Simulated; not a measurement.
Geometry relaxation of AlN

System: AlN (P6₃mc, 4 atoms in the cell).
Method: DFT r2SCAN, scalar-relativistic, plane waves, PAW, no spin polarisation.

The structure was made by swapping elements on the sites of another compound; it need not be a known phase. It belongs to a series of runs on one base structure; here: C -> N, Si -> Al on all its sites, cell and atoms relaxed.

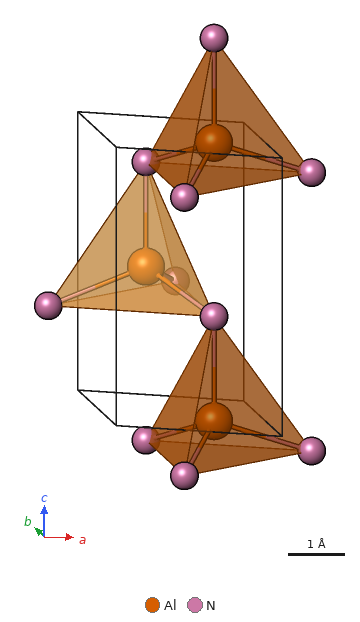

Fig. 1: The structure as given in the input (polyhedral view of the cell of the calculation, seen slightly off an axis; polyhedra are completed across the faces of the cell). An atom can appear more than once, as a periodic image.

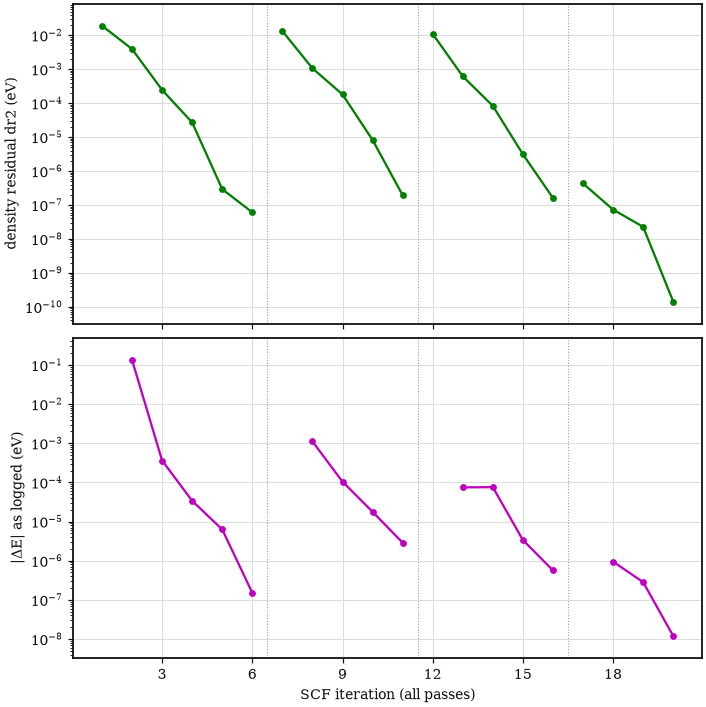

Fig. 2: Convergence of the self-consistent field: density residual dr2 and size of the energy change against the SCF iteration. The dotted lines part the SCF passes of the relaxation: geometry steps, rejected trials and re-solves on a re-selected basis. The passes take 6, 5, 5 and 4 iterations.

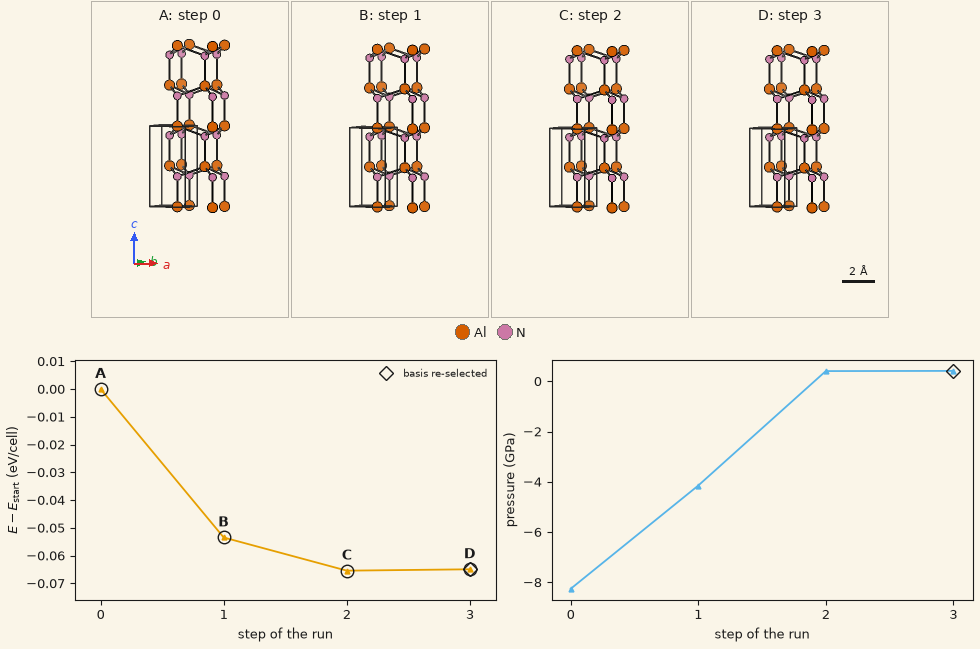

Fig. 3: Frames of the relaxation (ball-and-stick view of the cell of the calculation, repeated 2 × 2 × 2, seen at an oblique angle) above the curves, on which the letters mark them (the first geometry is step 0 here and step 1 in the log).

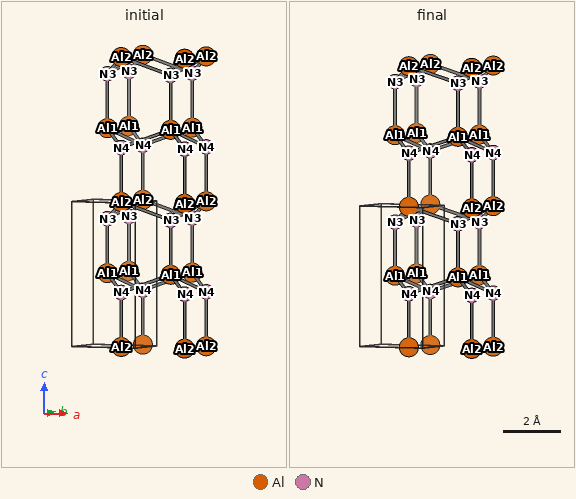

Fig. 4: Before (left) and after (right) the relaxation, at one scale (ball-and-stick view of the cell of the calculation, repeated 2 × 2 × 2, seen at an oblique angle). The energy falls by 65.4 meV per cell of the calculation in 2 geometry steps. Largest force component: 0.13 eV/Å at the start, 0.018 eV/Å at the end. Pressure: −8.26 GPa at the start and 0.41 GPa at the end. The largest moves relative to the cell, 0.014 Å, are those of Al1, Al2, N3 and N4. By element the largest moves are N 0.014 Å, Al 0.014 Å. The drawn cell changes as follows: a = b 3.127 → 3.104 Å (−0.7 %), c 5.133 → 4.978 Å (−3.0 %); the volume changes by −4.5 %. Among the contacts that change: Al1–N3 1.929 → 1.898 Å, Al1–N4 1.915 → 1.887 Å. The space group stays P6_3mc (No. 186). A last SCF at the same geometry on a re-selected plane-wave basis shifts the energy by +0.5 meV per cell of the calculation. (Atoms are counted from 1 in the order of the input.)

The input that produced these results follows, with the program's output.

### Input
```yaml
crystal:
  lattice:
    - [3.1270927433, 0.0, 0.0]
    - [-1.5635463716, 2.7081417557, 0.0]
    - [0.0, 0.0, 5.1333668185]
  atoms:
    - { symbol: Al, position: [0.3333333333, 0.6666666667, 0.4996013828] }
    - { symbol: Al, position: [0.6666666667, 0.3333333333, 0.9996013828] }
    - { symbol: "N", position: [0.3333333333, 0.6666666667, 0.8753986172] }
    - { symbol: "N", position: [0.6666666667, 0.3333333333, 0.3753986172] }
basis:
  ecutwfc: 500
kpoints:
  mp_grid: { grid: [6, 6, 4] }
hamiltonian:
  xc: r2scan
scf:
  occupations: { method: gaussian, width: 0.1 }
output:
  forces: true
  stress: true
  eigenvalues: true
relax:
  adjacent_minimum: "off"
  f_tol: 0.05
  max_steps: 60
  cell: { stress_tol: 0.5 }
```

Launch command:
```bash
dft run input.yaml --threads 1 --pin off --max-ram 2560MiB --backend cpu --events-out ev --progress --plain --runs-dir out
```

### Log
```
Engine: dft, x86_64-unknown-linux-gnu
Pseudopotentials: kind: paw
Pseudopotential: Al, paw, valence charge 3, recommended cutoff 500 eV (meta_gga), Al.paw
Pseudopotential: N, paw, valence charge 5, recommended cutoff 500 eV (meta_gga), N.paw
Functional definition: r2SCAN
  parameter k0 = 0.174
  parameter k1 = 0.065
  parameter a1 = 4.9479
  exchange = r2scan_x(k0 = k0, k1 = k1, a1 = a1)
  correlation = r2scan_c
Crystal: 4 atoms, lattice volume = 43.472 Å³
Basis set: ecut = 500 eV, 1099 PW (Γ), exchange–correlation on 96×96×160 points (64 copies of the dense FFT grid, shifted against one another)
Bands: 12, of which v1, the nominal top of the filled ones, is band 8 counted from 1 (7 counted from 0)
Symmetry: 12 space group operations
Space group: P63mc (ITA 186), of the structure as read, at distance tolerance 3.5e-5 Å
k-points: 21 of 144 (time reversal used)
Non-local potential: Al, projectors of the file, l = 0: 2, l = 1: 2, l = 2: 1
Non-local potential: N, projectors of the file, l = 0: 2, l = 1: 2, l = 2: 1
PAW form: soft (Blöchl's): semilocal exchange-correlation on the pseudo side does not see the compensation charge
PAW frozen core: Al, regenerated for the run's functional (the file was generated under x = pbe(κ = 0.804, μ = 0.2195149727645171), c = pbe(β = 0.06672455060314922))
PAW frozen core: N, regenerated for the run's functional (the file was generated under x = pbe(κ = 0.804, μ = 0.2195149727645171), c = pbe(β = 0.06672455060314922))
PAW one-centre angular grid: Al, 302 points (default); XC on 160 Gauss nodes
PAW one-centre angular grid: N, 302 points (default); XC on 160 Gauss nodes
Initial density: superposition of atomic densities (neutral atoms: chi_scale 0, normalization atom), corrected by the library's trained network
Initial wavefunctions: pseudopotential atomic-orbital guess
Functional: x = r2scan, c = r2scan; τ floored in thin density (d = 2e-4 eV/Å³)
SCF iter   1: F=—  HF=-1856.772031 eV  |F-HF|=—  |Δ(HF+E_count)|=         —  Δρ=6.57e-3  dr2=1.91e-2  dr2_τ=2.80e-1  ethr=1.77e-3  ⟨swp⟩=5.2  Hψ=1595  notcnv=0
preconditioner: auto → none  [insulator: Δε(μ)=4.501 eV  Ē_g=13.867 eV  σ=0.100 eV  W_gap=1.00  n_scr=2 (ndim 8)  ℏωp=22.5 eV  f_vac=0.000  D(μ)=0.00/eV (n_scr^D=0)  ε∞_Penn≈3.6]
SCF iter   2: F=—  HF=-1856.904651 eV  |F-HF|=—  |Δ(HF+E_count)|=   1.33e-1  Δρ=4.50e-3  dr2=3.91e-3  dr2_τ=3.43e-4  ethr=1.19e-4  ⟨swp⟩=2.0  Hψ=672  notcnv=0
SCF iter   3: F=—  HF=-1856.904291 eV  |F-HF|=—  |Δ(HF+E_count)|=   3.60e-4  Δρ=8.34e-4  dr2=2.44e-4  dr2_τ=7.51e-5  ethr=2.44e-5  ⟨swp⟩=1.0  Hψ=252  notcnv=0
SCF iter   4: F=—  HF=-1856.904257 eV  |F-HF|=—  |Δ(HF+E_count)|=   3.37e-5  Δρ=2.36e-4  dr2=2.69e-5  dr2_τ=1.45e-6  ethr=1.53e-6  ⟨swp⟩=2.0  Hψ=393  notcnv=0
SCF iter   5: F=—  HF=-1856.904251 eV  |F-HF|=—  |Δ(HF+E_count)|=   6.26e-6  Δρ=2.67e-5  dr2=2.91e-7  dr2_τ=6.05e-8  ethr=1.68e-7  ⟨swp⟩=2.2  Hψ=391  notcnv=0
SCF iter   6: F=-1856.904251 eV  HF=-1856.904251 eV  |F-HF|=1.71e-8  |Δ(HF+E_count)|=   1.51e-7  Δρ=1.09e-5  dr2=6.06e-8  dr2_τ=1.47e-9  ethr=6.25e-10  ⟨swp⟩=5.2  Hψ=1260  notcnv=0
SCF 1 converged in 6 iterations: F = -1856.904251 eV  dr2 = 6.06e-8
  greatest PAW one-centre occupation: 0.791 electrons in one spin orbital (limit 2), on the N atom at site 3 (counted from 0), in its partial waves of l = 0
relax step   1: F+E_penalty+E_count = -1856.90425118 eV  Δ(F+E_penalty+E_count) = +0.000e0 eV  max|allowed force component| = 1.254e-1 eV/Å  Δτ_max = 0.0000 Å  P = -8.258 GPa  Ω = 43.472 Å³  (6 SCF iters, dr2 threshold 1.00e-7 eV, accepted)
Crystal: 4 atoms, lattice volume = 42.482 Å³
Basis set: ecut = 500 eV, 1087 PW (Γ), exchange–correlation on 96×96×160 points (64 copies of the dense FFT grid, shifted against one another)
Initial density: handed on by an earlier stage of this run
Initial wavefunctions: those handed on with the density
iter 1 solved again at ethr=7.90e-5 eV; its pass at ethr=3.10e-3 eV (dr2=1.26e-2 eV) is discarded
SCF iter   1: F=—  HF=-1856.958919 eV  |F-HF|=—  |Δ(HF+E_count)|=         —  Δρ=5.31e-3  dr2=1.32e-2  dr2_τ=1.13e-2  ethr=7.90e-5  ⟨swp⟩=1.0  Hψ=1735  notcnv=0
preconditioner: auto → none  [insulator: Δε(μ)=4.746 eV  Ē_g=14.044 eV  σ=0.100 eV  W_gap=1.00  n_scr=2 (ndim 8)  ℏωp=22.8 eV  f_vac=0.000  D(μ)=0.00/eV (n_scr^D=0)  ε∞_Penn≈3.6]
SCF iter   2: F=—  HF=-1856.957805 eV  |F-HF|=—  |Δ(HF+E_count)|=   1.11e-3  Δρ=2.06e-3  dr2=1.06e-3  dr2_τ=5.14e-4  ethr=7.90e-5  ⟨swp⟩=2.0  Hψ=486  notcnv=0
SCF iter   3: F=—  HF=-1856.957702 eV  |F-HF|=—  |Δ(HF+E_count)|=   1.04e-4  Δρ=7.59e-4  dr2=1.80e-4  dr2_τ=1.03e-5  ethr=6.63e-6  ⟨swp⟩=2.5  Hψ=414  notcnv=0
SCF iter   4: F=—  HF=-1856.957719 eV  |F-HF|=—  |Δ(HF+E_count)|=   1.77e-5  Δρ=1.81e-4  dr2=8.21e-6  dr2_τ=5.39e-7  ethr=1.13e-6  ⟨swp⟩=2.0  Hψ=420  notcnv=0
SCF iter   5: F=-1856.957722 eV  HF=-1856.957722 eV  |F-HF|=1.20e-7  |Δ(HF+E_count)|=   2.88e-6  Δρ=2.76e-5  dr2=1.94e-7  dr2_τ=8.74e-9  ethr=2.50e-9  ⟨swp⟩=2.8  Hψ=1023  notcnv=0
SCF 2 converged in 5 iterations: F = -1856.957722 eV  dr2 = 1.94e-7
  greatest PAW one-centre occupation: 0.792 electrons in one spin orbital (limit 2), on the N atom at site 3 (counted from 0), in its partial waves of l = 0
relax step   2: F+E_penalty+E_count = -1856.95772221 eV  Δ(F+E_penalty+E_count) = -5.347e-2 eV  max|allowed force component| = 5.808e-2 eV/Å  Δτ_max = 0.0112 Å  P = -4.150 GPa  Ω = 42.482 Å³  energy of the carried Pulay correction = +2.279e-4 eV  (5 SCF iters, dr2 threshold 4.00e-7 eV, accepted)
Crystal: 4 atoms, lattice volume = 41.535 Å³
iter 1 solved again at ethr=6.65e-5 eV; its pass at ethr=3.10e-3 eV (dr2=1.06e-2 eV) is discarded
SCF iter   1: F=—  HF=-1856.969819 eV  |F-HF|=—  |Δ(HF+E_count)|=         —  Δρ=4.77e-3  dr2=1.09e-2  dr2_τ=5.82e-3  ethr=6.65e-5  ⟨swp⟩=1.0  Hψ=1700  notcnv=0
preconditioner: auto → none  [insulator: Δε(μ)=4.925 eV  Ē_g=14.230 eV  σ=0.100 eV  W_gap=1.00  n_scr=2 (ndim 8)  ℏωp=23.0 eV  f_vac=0.000  D(μ)=0.00/eV (n_scr^D=0)  ε∞_Penn≈3.6]
SCF iter   2: F=—  HF=-1856.969745 eV  |F-HF|=—  |Δ(HF+E_count)|=   7.45e-5  Δρ=1.67e-3  dr2=6.18e-4  dr2_τ=4.57e-4  ethr=6.65e-5  ⟨swp⟩=2.0  Hψ=475  notcnv=0
SCF iter   3: F=—  HF=-1856.969669 eV  |F-HF|=—  |Δ(HF+E_count)|=   7.54e-5  Δρ=5.15e-4  dr2=8.27e-5  dr2_τ=4.86e-6  ethr=3.86e-6  ⟨swp⟩=2.1  Hψ=381  notcnv=0
SCF iter   4: F=—  HF=-1856.969673 eV  |F-HF|=—  |Δ(HF+E_count)|=   3.37e-6  Δρ=1.09e-4  dr2=3.12e-6  dr2_τ=3.41e-7  ethr=5.17e-7  ⟨swp⟩=2.0  Hψ=420  notcnv=0
SCF iter   5: F=-1856.969672 eV  HF=-1856.969672 eV  |F-HF|=9.35e-8  |Δ(HF+E_count)|=   5.64e-7  Δρ=2.16e-5  dr2=1.61e-7  dr2_τ=8.59e-9  ethr=2.50e-9  ⟨swp⟩=5.1  Hψ=1227  notcnv=0
SCF 3 converged in 5 iterations: F = -1856.969672 eV  dr2 = 1.61e-7
  greatest PAW one-centre occupation: 0.794 electrons in one spin orbital (limit 2), on the N atom at site 3 (counted from 0), in its partial waves of l = 0
relax step   3: F+E_penalty+E_count = -1856.96967217 eV  Δ(F+E_penalty+E_count) = -1.195e-2 eV  max|allowed force component| = 1.812e-2 eV/Å  Δτ_max = 0.0028 Å  P = +0.405 GPa  Ω = 41.535 Å³  energy of the carried Pulay correction = +4.508e-4 eV  (5 SCF iters, dr2 threshold 4.00e-7 eV, accepted)
Initial wavefunctions: pseudopotential atomic-orbital guess (no wavefunctions were taken with the density)
iter 1 solved again at ethr=1.15e-8 eV; its pass at ethr=3.10e-3 eV (dr2=1.84e-6 eV) is discarded
SCF iter   1: F=—  HF=-1856.969178 eV  |F-HF|=—  |Δ(HF+E_count)|=         —  Δρ=8.89e-5  dr2=4.29e-7  dr2_τ=1.02e-6  ethr=1.15e-8  ⟨swp⟩=3.2  Hψ=2376  notcnv=0
preconditioner: auto → none  [insulator: Δε(μ)=4.904 eV  Ē_g=14.191 eV  σ=0.100 eV  W_gap=1.00  n_scr=2 (ndim 8)  ℏωp=23.0 eV  f_vac=0.000  D(μ)=0.00/eV (n_scr^D=0)  ε∞_Penn≈3.6]
SCF iter   2: F=—  HF=-1856.969179 eV  |F-HF|=—  |Δ(HF+E_count)|=   9.45e-7  Δρ=4.31e-5  dr2=7.31e-8  dr2_τ=7.68e-8  ethr=2.68e-9  ⟨swp⟩=2.9  Hψ=435  notcnv=0
SCF iter   3: F=—  HF=-1856.969180 eV  |F-HF|=—  |Δ(HF+E_count)|=   2.83e-7  Δρ=1.21e-5  dr2=2.27e-8  dr2_τ=1.24e-8  ethr=4.57e-10  ⟨swp⟩=2.0  Hψ=420  notcnv=0
SCF iter   4: F=-1856.969180 eV  HF=-1856.969180 eV  |F-HF|=3.19e-10  |Δ(HF+E_count)|=   1.20e-8  Δρ=1.23e-6  dr2=1.43e-10  dr2_τ=6.21e-11  ethr=2.50e-11  ⟨swp⟩=3.3  Hψ=1013  notcnv=0
SCF 4 converged in 4 iterations: F = -1856.969180 eV  dr2 = 1.43e-10
relax step   4: F+E_penalty+E_count = -1856.96917952 eV  Δ(F+E_penalty+E_count) = +4.927e-4 eV  max|allowed force component| = 1.832e-2 eV/Å  Δτ_max = 0.0000 Å  P = +0.413 GPa  Ω = 41.535 Å³  stress off target by 4.46e-1 GPa  SCF on the basis re-selected at this cell (its energy is not comparable with the rows above)  (4 SCF iters)
basis re-selected at this cell: Δ(F+E_penalty+E_count) = +4.927e-4 eV, ΔP = +0.008 GPa vs the last step (what re-selecting the basis moved, of the pressure what is left beyond the Pulay correction that the steps carried, after the strain that the cell walked since its last selection, with what the two solves' SCF thresholds leave and, on support functions, any second-order correction that the steps lacked; it is no measure of the basis error at this ecutwfc). This SCF's stress stands 4.46e-1 GPa from its target on what of the cell is left free (relax.cell.stress_tol is 5.00e-1 GPa) and its largest allowed force component is 1.83e-2 eV/Å (relax.f_tol is 5.00e-2 eV/Å): within both
SCF converged after 4 iterations
Free energy (F): -1856.969180 eV
Harris-Foulkes:  -1856.969180 eV  (|F-HF|=3.19e-10)
Internal energy: -1856.969180 eV  (E = F + TS)
E sigma→0 (E₀):  -1856.969180 eV
Fermi energy:    9.392832 eV
--- Per-component energies (eV) ---
  E_band       = 23.411381
  E_kinetic    = 321.548795
  E_local      = -448.367651  (includes V_loc(G=0)·N_el)
  E_nonlocal   = 108.560361
  E_hartree    = 157.257033
  E_xc         = -197.877086
  E_vxc        = -238.557584  (∫ρ·V_xc dr)
  E_paw        = -1204.964994  (= ΣΔE_a)
  E_vpaw       = -47.090405  (= ΣTr[D̂ρ^β])
  E_aug_tail   = 0.000040  (compensation charges beyond the density's cutoff)
  E_vtau       = 12.803811  (kinetic-family band-sum trace: ∫τ·v_τ [+ j·A + Jᵃ·Aᵃ] dr)
  E_ewald      = -592.946331
  E_core_change = -0.179345  (= ΣΔE_core)
  E_smearing   = -0.000000  (= −TS)
  E_closure    = -0.000000  (closes the sum)
  Σ components = -1856.969180   (vs F -1856.969180, Δ=0.00e0)
--- Forces (eV/Å), atoms counted from 1 ---
  atom   1  Al     0.00000000     0.00000000    -0.01830256
  atom   2  Al    -0.00000000     0.00000000    -0.01830256
  atom   3  N     -0.00000000     0.00000000     0.01832995
  atom   4  N     -0.00000000     0.00000000     0.01832995
  max |Σ_I F_I| component: 5.48e-5 eV/Å
--- Stress (GPa, compression-positive) ---
        0.445642      -0.000000      -0.000000
       -0.000000       0.445642      -0.000000
       -0.000000      -0.000000       0.346231
  P = ⅓ Tr σ = 0.4125 GPa (4.125 kbar)
--- Band table (eV; the first three rows and the last of 21) ---
  k-point 0: bands = ["-9.0438", "-6.9266", "0.8675", "6.0683", "6.0683", "6.7292", "6.7292", "6.9405", "11.8451", "14.4987", "18.5574", "19.0232"]
  k-point 1: bands = ["-8.8058", "-7.3435", "1.6665", "5.7347", "6.1604", "6.1604", "6.6276", "6.6276", "12.8154", "14.5959", "18.2108", "18.9797"]
  k-point 2: bands = ["-8.1561", "-8.1561", "3.5629", "3.5629", "6.3892", "6.3892", "6.3892", "6.3892", "14.1970", "14.1970", "18.2786", "18.2786"]
  k-point 20: bands = ["-6.5312", "-6.5312", "2.0769", "2.0769", "3.0225", "3.0225", "6.1301", "6.1301", "15.1002", "15.1002", "15.6036", "15.6036"]
--- Relaxed structure (3 steps of the walk, 3 accepted, 1 SCFs on fresh bases) ---
  F+E_penalty+E_count = -1856.96917952 eV   max|allowed force component| = 1.832e-2 eV/Å   (the final SCF, on the basis selected at the relaxed cell)
  cell:  # Å, volume = 41.5349 Å³
    - [3.10400929698984, -2.865447445048616e-11, -2.0130583615188742e-29]
    - [-1.5520046484701047, 2.688150904790605, 1.8885668066841297e-18]
    - [1.4995813407808567e-33, 3.57983704491021e-18, 4.977794263994168]
  atoms:
    - { symbol: Al, position: [0.3333333333333333, 0.6666666666666665, 0.4968853928310157] }
    - { symbol: Al, position: [0.6666666666666665, 0.3333333333333333, 0.9968853928310158] }
    - { symbol: N, position: [0.3333333333333333, 0.6666666666666665, 0.8781146071689846] }
    - { symbol: N, position: [0.6666666666666665, 0.3333333333333333, 0.37811460716898443] }
```

### Trajectory as extended XYZ (Å, eV, eV/Å), 4 frames, from step=1 to step=4
```
4
Lattice="3.1271 0.0000 0.0000 -1.5635 2.7081 0.0000 0.0000 0.0000 5.1334" Properties=species:S:1:pos:R:3:forces:R:3 step=1 energy=-1856.90425 pressure_GPa=-8.26
Al    0.0000    1.8054    2.5646    0.0000   0.0000  -0.1254
Al    1.5635    0.9027    5.1313    0.0000   0.0000  -0.1254
N     0.0000    1.8054    4.4937    0.0000   0.0000   0.1254
N     1.5635    0.9027    1.9271    0.0000   0.0000   0.1254
4
Lattice="3.1256 0.0000 0.0000 -1.5628 2.7068 0.0000 0.0000 0.0000 5.0212" Properties=species:S:1:pos:R:3:forces:R:3 step=2 energy=-1856.95772 pressure_GPa=-4.15
Al    0.0000    1.8046    2.4977    0.0000   0.0000  -0.0581
Al    1.5628    0.9023    5.0083    0.0000   0.0000  -0.0581
N     0.0000    1.8046    4.4065    0.0000   0.0000   0.0581
N     1.5628    0.9023    1.8959    0.0000   0.0000   0.0581
4
Lattice="3.1040 0.0000 0.0000 -1.5520 2.6882 0.0000 0.0000 0.0000 4.9778" Properties=species:S:1:pos:R:3:forces:R:3 step=3 energy=-1856.96967 pressure_GPa=0.40
Al    0.0000    1.7921    2.4734    0.0000   0.0000  -0.0181
Al    1.5520    0.8961    4.9623    0.0000   0.0000  -0.0181
N     0.0000    1.7921    4.3711    0.0000   0.0000   0.0181
N     1.5520    0.8961    1.8822    0.0000   0.0000   0.0181
4
Lattice="3.1040 0.0000 0.0000 -1.5520 2.6882 0.0000 0.0000 0.0000 4.9778" Properties=species:S:1:pos:R:3:forces:R:3 step=4 energy=-1856.96918 pressure_GPa=0.41
Al    0.0000    1.7921    2.4734    0.0000   0.0000  -0.0183
Al    1.5520    0.8961    4.9623    0.0000   0.0000  -0.0183
N     0.0000    1.7921    4.3711    0.0000   0.0000   0.0183
N     1.5520    0.8961    1.8822    0.0000   0.0000   0.0183
```

### Key numbers

| quantity | value |
| --- | --- |
| outcome | converged |
| space group (tolerance 0.01 Å) | P6₃mc (186) |
| electrons treated | 16 |
| free energy | −1856.9692 eV |
| Fermi energy | 9.393 eV |
| gap on the k-point mesh | 4.90 eV |
| pressure | 0.41 GPa |
| final volume | 41.53 Å³ |
| largest force (length of the vector) at the end | 0.018 eV/Å |
| final cell | a = 3.104 Å, b = 3.104 Å, c = 4.978 Å, α = 90.00°, β = 90.00°, γ = 120.00° |
| hardware | 1 thread of Intel Xeon @ 2.50GHz (Skylake/Cascade Lake), 189 GiB of memory available, shared host |
| wall time | 20 s |
| peak memory | 0.42 GiB |
